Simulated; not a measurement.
**Run report: C₂H₇AlO, single-point calculation**

The run: single-point calculation of C₂H₇AlO. Method and program: RKS r2SCAN-D4/def2-TZVPP.

The geometry comes from this level: PBE0-D4/def2-TZVP.

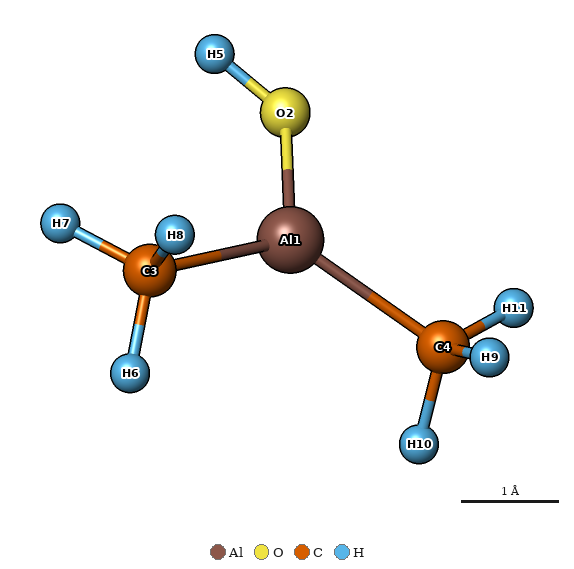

Figure 1. The structure as given in the input (ball-and-stick view, seen at a tilt; atoms are numbered from 1 in the order of the input). Sticks mark near contacts.

Input file:
```yaml
crystal:
  periodic: [false, false, false]
  atoms:
    - {symbol: Al, position_ang: [-0.136538, 0.277367, 1.092327]}
    - {symbol: O, position_ang: [1.246065, 1.070107, 1.697356]}
    - {symbol: C, position_ang: [-1.703561, 1.304827, 0.540024]}
    - {symbol: C, position_ang: [-0.036116, -1.663876, 1.017723]}
    - {symbol: H, position_ang: [1.308690, 2.020526, 1.772842]}
    - {symbol: H, position_ang: [-2.171682, 0.874834, -0.350757]}
    - {symbol: H, position_ang: [-1.476665, 2.352863, 0.327505]}
    - {symbol: H, position_ang: [-2.465922, 1.293444, 1.327315]}
    - {symbol: H, position_ang: [-0.877502, -2.128707, 1.541713]}
    - {symbol: H, position_ang: [-0.081255, -2.021685, -0.016414]}
    - {symbol: H, position_ang: [0.888463, -2.040749, 1.460644]}
basis:
  gaussian: {orbitals: def2-TZVPP}
hamiltonian: {xc: r2scan, dispersion: d4}
```

Command:
```bash
dft run in.yaml --threads 8 --pin off --events-out ev --progress --plain --max-ram 19148MiB
```

Log:
```
Functional definition: r2SCAN
  name "r2SCAN"
  cite "Furness, Kaplan, Ning, Perdew & Sun, J. Phys. Chem. Lett. 11, 8208 (2020) doi:10.1021/acs.jpclett.0c02405"
  cite "Furness, Kaplan, Ning, Perdew & Sun, J. Phys. Chem. Lett. 11, 9248 (2020) doi:10.1021/acs.jpclett.0c03077"
  parent r2scan
  parameter k0 = 0.174
  parameter k1 = 0.065
  parameter a1 = 4.9479
  exchange = r2scan_x(k0 = k0, k1 = k1, a1 = a1)
  correlation = r2scan_c
1193 factors; their error is unknown
mean field evaluation 1: about -10813.1809 eV, gradient 1.0e2 eV
mean field evaluation 2: about -10781.7681 eV, gradient 1.5e2 eV
mean field evaluation 4: about -10833.0483 eV, gradient 8.5e0 eV
mean field evaluation 8: about -10833.2256 eV, gradient 2.2e-1 eV
mean field evaluation 16: about -10833.2059 eV, gradient 1.4e-4 eV
mean field -10833.20593935 eV, -398.1129752606 hartree, gradient 5.8e-5 eV, S^2 0.000000; 0 other end points of the search recorded, 0 dependent functions left out
reference -10833.20595305 eV, -398.1129757640 hartree; 20, 20 occupied and 213, 213 virtual orbitals, 1193 factors
Total energy: -10833.24800991 eV, -398.1145213250 hartree
```

Summary:

| quantity | value |
| --- | --- |
| outcome | converged |
| total energy | −10833.2480 eV |
| mean-field energy | −10833.2060 eV |
| dispersion energy | −0.0421 eV |
| SCF solution under orbital rotations | stable |
| hardware | 8 threads of Arm Neoverse V2, 23 GiB of memory available, shared host |
| wall time | 1.6 s (CPU time 10 s) |
| peak memory | 0.68 GiB |
